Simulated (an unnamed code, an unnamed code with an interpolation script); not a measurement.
# Na2H4Pt (I4/mmm): what limits a Wannier interpolation of GW

Aim: vary the Wannier model and the GW settings for Na2H4Pt (I4/mmm) and see what the interpolated bands lose.

Program: the unnamed code. Level of theory: maximally localised Wannier functions, LDA, plane waves, PAW; PAW set soft_1. Results are calculated unless marked as measured.

## (1) Set-up

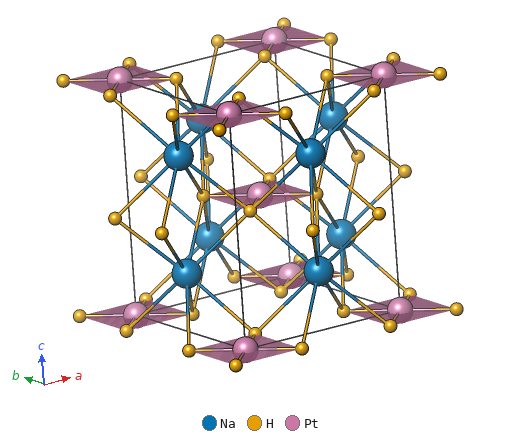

The starting structure, seen from a free direction (sodium blue, hydrogen orange, platinum pink). This picture shows the conventional cell, with its axes. Some periodic images of atoms are drawn too.

The cell and positions come from the Crystallography Open Database and are kept as given unless a step says otherwise. Spin-orbit coupling is left out unless a step names it.

## (2) Wannier model on 8×8×8

input.yaml reads:

```yaml
crystal:
  lattice:
    - [-2.635, 2.635, 3.4]
    - [2.635, -2.635, 3.4]
    - [2.635, 2.635, -3.4]
  atoms:
    - { symbol: Na, position: [0.75, 0.25, 0.5] }
    - { symbol: Na, position: [0.25, 0.75, 0.5] }
    - { symbol: H, position: [0.214, 0.214, 0.428] }
    - { symbol: H, position: [0.214, 0.786, 0.0] }
    - { symbol: H, position: [0.786, 0.786, 0.572] }
    - { symbol: H, position: [0.786, 0.214, 0.0] }
    - { symbol: Pt, position: [0.0, 0.0, 0.0] }
kpoints:
  mp_grid: { grid: [4, 4, 4] }
hamiltonian:
  xc: lda
  pseudopotentials: { kind: paw, paw: { folder: soft_1 }, xc_functional: pbe }
scf:
  occupations: { method: fixed }
  n_extra_bands: 50
output:
  wannier:
    kmesh: [8, 8, 8]
    projections:
      - { species: H, l: s, shell: 1 }
      - { species: Na, l: s, shell: 3 }
      - { species: Pt, l: d, shell: 5 }
    minimise: true
    write_hr: true
    seedname: w
    conv_tol: 1.0e-06
    max_iter: 20000
    stability_check: false
    disentanglement:
      window: [0.13, 14.09]
      frozen_window: [0.13, 6.29]
      conv_tol: 1.0e-08
```

Launch:

```
dft run input.yaml --threads 8 --pin off --max-ram 18432MiB --backend cpu --events-out ev --progress --plain --runs-dir out
```

Numbers of over 12 decimals in the logs are rounded to 6 here.

The log of the run:

```text
scf.n_extra_bands = 50 over 20 filled bands (N_el = 40.0): the run solves 70 bands
Engine: dft, x86_64-unknown-linux-gnu
Pseudopotentials: kind: paw
Pseudopotential: Na, paw, valence charge 9, recommended cutoff 420 eV (normal), soft_1/Na.paw
Pseudopotential: H, paw, valence charge 1, recommended cutoff 420 eV (normal), soft_1/H.paw
Pseudopotential: Pt, paw, valence charge 18, recommended cutoff 420 eV (normal), soft_1/Pt.paw
Functional definition: SPW92
  exchange = slater_x
  correlation = pw_c
Crystal: 7 atoms, lattice volume = 94.428 Å³
Basis set: ecut = 420 eV, 1819 PW (Γ)
Bands: 70, of which v1, the nominal top of the filled ones, is band 20 counted from 1 (19 counted from 0)
Symmetry: 16 space group operations
Space group: I4/mmm (ITA 139), of the structure as read, at distance tolerance 4.6e-5 Å
k-points: 13 of 64
Non-local potential: Na, projectors of the file, l = 0: 3, l = 1: 2, l = 2: 1
Non-local potential: H, projectors of the file, l = 0: 2, l = 1: 1
Non-local potential: Pt, projectors of the file, l = 0: 3, l = 1: 2, l = 2: 2, l = 3: 1
PAW form: soft (Blöchl's): semilocal exchange-correlation on the pseudo side does not see the compensation charge
PAW frozen core: Na, regenerated for the run's functional, and the local potential with it (the file was generated under x = pbe(κ = 0.804, μ = 0.219515), c = pbe(β = 0.066725))
PAW frozen core: Pt, regenerated for the run's functional, and the local potential with it (the file was generated under x = pbe(κ = 0.804, μ = 0.219515), c = pbe(β = 0.066725))
PAW one-centre angular grid: Na, 110 points (default); XC on 64 Gauss nodes
PAW one-centre angular grid: H, 110 points (default); XC on 64 Gauss nodes
PAW one-centre angular grid: Pt, 590 points (default); XC on 64 Gauss nodes
Initial density: superposition of atomic densities (chi_scale 0.1, normalization cell, long waves kept (reshape's long-wave potential 0.00 eV rms))
Initial wavefunctions: pseudopotential atomic-orbital guess
Functional: x = slater, c = lda
SCF iter   1: F=—  HF=-15249.232232 eV  |F-HF|=—  |Δ(HF+E_count)|=         —  Δρ=1.31e-1  dr2=2.25e1  ethr=3.10e-3  ⟨swp⟩=4.0  Hψ=2929  notcnv=0  defer=588
preconditioner: auto → none  [insulator: Δε(μ)=0.945 eV  Ē_g=22.639 eV  n_scr=14 (ndim 8)  ℏωp=15.3 eV  f_vac=0.016  ε∞_Penn≈1.5]
SCF iter   2: F=—  HF=-15249.906017 eV  |F-HF|=—  |Δ(HF+E_count)|=   6.74e-1  Δρ=1.08e-1  dr2=1.94e1  ethr=3.10e-3  ⟨swp⟩=3.1  Hψ=1446  notcnv=0  defer=623
SCF iter   3: F=—  HF=-15244.575844 eV  |F-HF|=—  |Δ(HF+E_count)|=    5.33e0  Δρ=2.24e-2  dr2=6.27e-1  ethr=3.10e-3  ⟨swp⟩=2.7  Hψ=1384  notcnv=0  defer=591
SCF iter   4: F=—  HF=-15244.588152 eV  |F-HF|=—  |Δ(HF+E_count)|=   1.23e-2  Δρ=1.87e-2  dr2=7.61e-1  ethr=1.57e-3  ⟨swp⟩=2.0  Hψ=1079  notcnv=0  defer=624
SCF iter   5: F=—  HF=-15244.445015 eV  |F-HF|=—  |Δ(HF+E_count)|=   1.43e-1  Δρ=8.85e-3  dr2=1.67e-1  ethr=1.57e-3  ⟨swp⟩=1.2  Hψ=899  notcnv=0  defer=575
SCF iter   6: F=—  HF=-15244.407156 eV  |F-HF|=—  |Δ(HF+E_count)|=   3.79e-2  Δρ=2.51e-3  dr2=1.39e-2  ethr=4.16e-4  ⟨swp⟩=1.8  Hψ=570  notcnv=0  defer=617
SCF iter   7: F=—  HF=-15244.403828 eV  |F-HF|=—  |Δ(HF+E_count)|=   3.33e-3  Δρ=6.31e-4  dr2=8.93e-4  ethr=3.47e-5  ⟨swp⟩=1.7  Hψ=621  notcnv=0  defer=620
SCF iter   8: F=—  HF=-15244.403616 eV  |F-HF|=—  |Δ(HF+E_count)|=   2.12e-4  Δρ=9.80e-5  dr2=1.77e-5  ethr=2.23e-6  ⟨swp⟩=1.7  Hψ=637  notcnv=0  defer=579
SCF iter   9: F=—  HF=-15244.403622 eV  |F-HF|=—  |Δ(HF+E_count)|=   5.81e-6  Δρ=3.22e-5  dr2=2.31e-6  ethr=4.42e-8  ⟨swp⟩=2.1  Hψ=483  notcnv=0  defer=563
SCF iter  10: F=-15244.403622 eV  HF=-15244.403622 eV  |F-HF|=2.81e-9  |Δ(HF+E_count)|=   5.77e-7  Δρ=1.32e-6  dr2=3.18e-9  ethr=2.50e-10  ⟨swp⟩=9.0  Hψ=5927  notcnv=0
SCF 1 converged in 10 iterations: F = -15244.403622 eV  dr2 = 3.18e-9
[...]
NSCF: frozen V_eff on 63 k-points
the Wannier pass solved 63 of the 512 points of its mesh, and has the states at the others by symmetry: states obtained by the crystal's operations at points that were solved too leave a residual of 6.04e-13 eV (read by the count's bands and the next), within 6.67e-6 eV
SCF converged after 10 iterations
Free energy (F): -15244.403622 eV
Harris-Foulkes:  -15244.403622 eV  (|F-HF|=2.81e-9)
Internal energy: -15244.403622 eV  (E = F + TS)
E sigma→0 (E₀):  -15244.403622 eV
Fermi energy:    2.291855 eV
--- Per-component energies (eV) ---
  E_band       = -892.011833
  E_kinetic    = 878.314218
  E_local      = -6042.288662  (includes V_loc(G=0)·N_el)
  E_nonlocal   = 770.508524
  E_hartree    = 2219.707007
  E_xc         = -339.165608
  E_vxc        = -411.974840  (∫ρ·V_xc dr)
  E_paw        = -9758.880867  (= ΣΔE_a)
  E_vpaw       = -525.985308  (= ΣTr[D̂ρ^β])
  E_aug_tail   = -0.002813  (compensation charges beyond the density's cutoff)
  E_ewald      = -2973.341108
  E_core_change = 0.745688  (= ΣΔE_core)
  E_smearing   = -0.000000  (= −TS)
  E_closure    = -0.000000  (closes the sum)
  Σ components = -15244.403622   (vs F -15244.403622, Δ=0.00e0)
--- Band table (eV; the first three rows and the last of 13) ---
  k-point 0: bands = [... 16 lower, 1.5559, 1.6476, 1.9494, 1.9494, 8.4723, 8.7041, 9.5445, 10.2849, ... 46 higher]
  k-point 1: bands = [... 16 lower, 1.4871, 1.6678, 1.7550, 2.1883, 7.2886, 7.3972, 9.7112, 9.9186, ... 46 higher]
  k-point 2: bands = [... 16 lower, 1.4182, 1.4754, 1.7973, 1.9920, 6.3317, 6.4620, 9.4261, 10.6318, ... 46 higher]
  k-point 12: bands = [... 16 lower, 1.2351, 1.7918, 1.7918, 2.2898, 4.2909, 6.8694, 8.5042, 10.5555, ... 46 higher]
Error: <dir> a combination of the trial orbitals is all but absent from every band inside the outer window at ik = 0: its weight there is 2.4e-15 of the largest combination's or less, which the computation cannot tell from zero, so that the projections give no starting gauge (the trial orbitals are those of output.wannier.projections, and ik = 0 is k-point 1 of the .win and .amn files); widen output.wannier.disentanglement.window
```

The job ended after 10 s (8 threads of AMD EPYC 7B13 (Zen 3), shared host; peak memory 1.7 GiB).

In the SCF lines HF is the Harris–Foulkes energy and dr2 the Hartree energy of the density residual, in eV; the loop may stop once dr2 is under the threshold and the program's other checks hold. Hψ counts applications of the Hamiltonian.

The run ended with an error after its SCF cycle had converged; no result of it is taken.

The program's message: “Error: <dir> a combination of the trial orbitals is all but absent from every band inside the outer window at ik = 0: its weight there is 2.4e-15 of the largest combination's or less, which the comput …”

## (3) Wannier model on 8×8×8

Changes to input.yaml since step 2:

```diff
@@ -27,2 +27,3 @@
       - { species: Na, l: s, shell: 3 }
+      - { species: Pt, l: s, shell: 6 }
       - { species: Pt, l: d, shell: 5 }
@@ -35,3 +36,3 @@
     disentanglement:
-      window: [0.13, 14.09]
+      window: [0.13, 24.39]
       frozen_window: [0.13, 6.29]
```

The log of the run:

```text
scf.n_extra_bands = 50 over 20 filled bands (N_el = 40.0): the run solves 70 bands
Engine: dft, x86_64-unknown-linux-gnu
Pseudopotentials: kind: paw
Pseudopotential: Na, paw, valence charge 9, recommended cutoff 420 eV (normal), soft_1/Na.paw
Pseudopotential: H, paw, valence charge 1, recommended cutoff 420 eV (normal), soft_1/H.paw
Pseudopotential: Pt, paw, valence charge 18, recommended cutoff 420 eV (normal), soft_1/Pt.paw
Functional definition: SPW92
  exchange = slater_x
  correlation = pw_c
Crystal: 7 atoms, lattice volume = 94.428 Å³
Basis set: ecut = 420 eV, 1819 PW (Γ)
Bands: 70, of which v1, the nominal top of the filled ones, is band 20 counted from 1 (19 counted from 0)
Symmetry: 16 space group operations
Space group: I4/mmm (ITA 139), of the structure as read, at distance tolerance 4.6e-5 Å
k-points: 13 of 64
Non-local potential: Na, projectors of the file, l = 0: 3, l = 1: 2, l = 2: 1
Non-local potential: H, projectors of the file, l = 0: 2, l = 1: 1
Non-local potential: Pt, projectors of the file, l = 0: 3, l = 1: 2, l = 2: 2, l = 3: 1
PAW form: soft (Blöchl's): semilocal exchange-correlation on the pseudo side does not see the compensation charge
PAW frozen core: Na, regenerated for the run's functional, and the local potential with it (the file was generated under x = pbe(κ = 0.804, μ = 0.219515), c = pbe(β = 0.066725))
PAW frozen core: Pt, regenerated for the run's functional, and the local potential with it (the file was generated under x = pbe(κ = 0.804, μ = 0.219515), c = pbe(β = 0.066725))
PAW one-centre angular grid: Na, 110 points (default); XC on 64 Gauss nodes
[...]
SCF converged after 10 iterations
Free energy (F): -15244.403622 eV
Harris-Foulkes:  -15244.403622 eV  (|F-HF|=2.81e-9)
Internal energy: -15244.403622 eV  (E = F + TS)
E sigma→0 (E₀):  -15244.403622 eV
Fermi energy:    2.291855 eV
--- Per-component energies (eV) ---
  E_band       = -892.011833
  E_kinetic    = 878.314218
  E_local      = -6042.288662  (includes V_loc(G=0)·N_el)
  E_nonlocal   = 770.508524
  E_hartree    = 2219.707007
  E_xc         = -339.165608
  E_vxc        = -411.974840  (∫ρ·V_xc dr)
  E_paw        = -9758.880867  (= ΣΔE_a)
  E_vpaw       = -525.985308  (= ΣTr[D̂ρ^β])
  E_aug_tail   = -0.002813  (compensation charges beyond the density's cutoff)
  E_ewald      = -2973.341108
  E_core_change = 0.745688  (= ΣΔE_core)
  E_smearing   = -0.000000  (= −TS)
  E_closure    = -0.000000  (closes the sum)
  Σ components = -15244.403622   (vs F -15244.403622, Δ=0.00e0)
--- Band table (eV; the first three rows and the last of 13) ---
  k-point 0: bands = [... 16 lower, 1.5559, 1.6476, 1.9494, 1.9494, 8.4723, 8.7041, 9.5445, 10.2849, ... 46 higher]
  k-point 1: bands = [... 16 lower, 1.4871, 1.6678, 1.7550, 2.1883, 7.2886, 7.3972, 9.7112, 9.9186, ... 46 higher]
  k-point 2: bands = [... 16 lower, 1.4182, 1.4754, 1.7973, 1.9920, 6.3317, 6.4620, 9.4261, 10.6318, ... 46 higher]
  k-point 12: bands = [... 16 lower, 1.2351, 1.7918, 1.7918, 2.2898, 4.2909, 6.8694, 8.5042, 10.5555, ... 46 higher]
Error: <dir> a combination of the trial orbitals is all but absent from every band inside the outer window at ik = 292: its weight there is 2.7e-15 of the largest combination's or less, which the computation cannot tell from zero, so that the projections give no starting gauge (the trial orbitals are those of output.wannier.projections, and ik = 292 is k-point 293 of the .win and .amn files); widen output.wannier.disentanglement.window
```

Wall time 15 s (8 threads); peak memory 1.7 GiB.

The run ended with an error after its SCF cycle had converged; no result of it is taken.

The program's message: “Error: <dir> a combination of the trial orbitals is all but absent from every band inside the outer window at ik = 292: its weight there is 2.7e-15 of the largest combination's or less, which the comp …”

## (4) Wannier model on 8×8×8

Localised functions give a small Hamiltonian that interpolates between mesh points at no cost.

Changes to input.yaml since step 3:

```diff
@@ -36,4 +36,4 @@
     disentanglement:
-      window: [0.13, 24.39]
-      frozen_window: [0.13, 6.29]
+      window: [-3.74, 20.38]
+      frozen_window: [-3.74, 6.29]
       conv_tol: 1.0e-08
```

The log of the run:

```text
[...]
Crystal: 7 atoms, lattice volume = 94.428 Å³
Basis set: ecut = 420 eV, 1819 PW (Γ)
Bands: 70, of which v1, the nominal top of the filled ones, is band 20 counted from 1 (19 counted from 0)
Symmetry: 16 space group operations
[...]
k-points: 13 of 64
[...]
SCF iter   1: F=—  HF=-15249.232232 eV  |F-HF|=—  |Δ(HF+E_count)|=         —  Δρ=1.31e-1  dr2=2.25e1  ethr=3.10e-3  ⟨swp⟩=4.0  Hψ=2929  notcnv=0  defer=588
[...]
SCF iter  10: F=-15244.403622 eV  HF=-15244.403622 eV  |F-HF|=2.81e-9  |Δ(HF+E_count)|=   5.77e-7  Δρ=1.32e-6  dr2=3.18e-9  ethr=2.50e-10  ⟨swp⟩=9.0  Hψ=5927  notcnv=0
SCF 1 converged in 10 iterations: F = -15244.403622 eV  dr2 = 3.18e-9
[...]
NSCF: frozen V_eff on 63 k-points
[...]
SCF converged after 10 iterations
Free energy (F): -15244.403622 eV
[...]
Internal energy: -15244.403622 eV  (E = F + TS)
E sigma→0 (E₀):  -15244.403622 eV
Fermi energy:    2.291855 eV
[...]
--- Band table (eV; the first three rows and the last of 13) ---
  k-point 0: bands = [... 16 lower, 1.5559, 1.6476, 1.9494, 1.9494, 8.4723, 8.7041, 9.5445, 10.2849, ... 46 higher]
  k-point 1: bands = [... 16 lower, 1.4871, 1.6678, 1.7550, 2.1883, 7.2886, 7.3972, 9.7112, 9.9186, ... 46 higher]
  k-point 2: bands = [... 16 lower, 1.4182, 1.4754, 1.7973, 1.9920, 6.3317, 6.4620, 9.4261, 10.6318, ... 46 higher]
  k-point 12: bands = [... 16 lower, 1.2351, 1.7918, 1.7918, 2.2898, 4.2909, 6.8694, 8.5042, 10.5555, ... 46 higher]
Wannier search: line search 1 of at most 20000: gauge-dependent spread (as the search counts it) 41.4281906 Å², largest recent change 5.3e-1 Å² against conv_tol 1.0e-6 Å², 0 stops escaped
[...]
WARN: <dir> 560 periodic images of 560 elements of H(R) lie 4.88e-4 to 1.95e-3 Å beyond their element's nearest image, near the 9.77e-4 Å window within which an element is shared among its images; whether they share it moves the interpolated H(k) by 1.6e-3 eV (Frobenius norm, root mean square over the Brillouin zone); at the model's own mesh points H(k) does not change
```

Elapsed: 58 s, on 8 threads; peak memory 1.7 GiB; 5 min of CPU time.

This step gave:

```
gauge-invariant spread     : 16.97 Å²
diagonal spread            : 0.003442 Å²
off-diagonal spread        : 1.382 Å²
total spread               : 18.35 Å²
least projectability       : 2.16e-7
localisation steps         : 4519
disentanglement steps      : 2882
r.m.s. interpolation error : 0.003501 eV
r.m.s. error near the gap  : 0.003906 eV
```

Near the gap the model misses directly solved bands by 3.9 meV r.m.s. and by 45 meV at most in the window tested. This tests the starting bands, not the corrections carried with them.

Frozen up to 3.97 eV; above it the model need not follow the bands. Electronic bands along the path, in eV, zero at the valence-band top:

```tsv
point	band 17	band 18	band 19	band 20	band 21	band 22	band 23	band 24
Γ	-0.76	-0.67	-0.37	-0.37	6.41	7.43	8.42	10.51
X	-0.90	-0.84	-0.52	-0.33	4.19	4.39	9.25	11.28
P	-1.06	-0.54	-0.54	-0.28	2.77	7.75	9.17	9.85
N	-0.79	-0.64	-0.36	-0.22	4.43	6.74	8.21	8.95
Γ	-0.76	-0.67	-0.37	-0.37	6.41	7.43	8.42	10.51
M	-1.08	-0.53	-0.53	-0.03	1.97	5.26	8.25	8.29
S	-0.90	-0.60	-0.55	0.00	2.28	6.02	7.83	8.43
jump to S0	-0.90	-0.60	-0.55	0.00	2.28	6.02	7.83	8.43
Γ	-0.76	-0.67	-0.37	-0.37	6.41	7.43	8.42	10.51
jump to X	-0.90	-0.84	-0.52	-0.33	4.19	4.39	9.25	11.28
R	-1.04	-0.69	-0.53	0.00	2.58	6.42	7.34	8.99
jump to G	-1.04	-0.69	-0.53	0.00	2.58	6.42	7.33	8.99
M	-1.08	-0.53	-0.53	-0.03	1.97	5.26	8.25	8.29
```

The same for Kohn-Sham, solved directly:

```tsv
point	band 17	band 18	band 19	band 20	band 21	band 22	band 23	band 24
Γ	-0.76	-0.67	-0.37	-0.37	6.15	6.38	7.23	7.97
X	-0.90	-0.84	-0.52	-0.33	4.01	4.14	7.11	8.31
P	-1.06	-0.54	-0.54	-0.28	2.77	6.72	8.04	8.04
N	-0.79	-0.64	-0.36	-0.22	4.37	5.79	6.64	7.34
Γ	-0.76	-0.67	-0.37	-0.37	6.15	6.38	7.23	7.97
M	-1.08	-0.53	-0.53	-0.03	1.97	4.55	6.18	8.24
S	-0.90	-0.60	-0.55	0.00	2.29	5.04	6.56	7.25
S0	-0.90	-0.60	-0.55	0.00	2.29	5.04	6.56	7.25
Γ	-0.76	-0.67	-0.37	-0.37	6.15	6.38	7.23	7.97
X	-0.90	-0.84	-0.52	-0.33	4.01	4.14	7.11	8.31
R	-1.04	-0.69	-0.53	0.00	2.57	5.49	6.59	6.80
G	-1.04	-0.69	-0.53	0.00	2.57	5.49	6.59	6.80
M	-1.08	-0.53	-0.53	-0.03	1.97	4.55	6.18	8.24
```

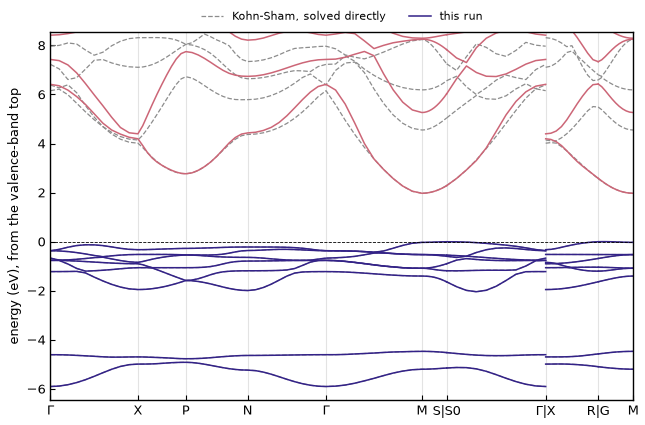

Electronic bands along the path; lines of filled and empty bands in two colours; dashed: Kohn-Sham, solved directly.

(Continued in part 2 of 2.)

[Paths, hosts, dates, memory and timing lines, banners, echoed tables and standing remarks are left out of the program output.]

[Logs are printed without paths, hosts, clocks, repeated set-up lines and the standing remarks that a program may print on its own settings, such as how far it seeks lower states.]

[Runs of the session that timed out or met a known fault of the program may be left out.]

[Hosts, paths, dates, database ids (printed as entryN), source tags and the programs' standing remarks are cut or masked in the printed files.]
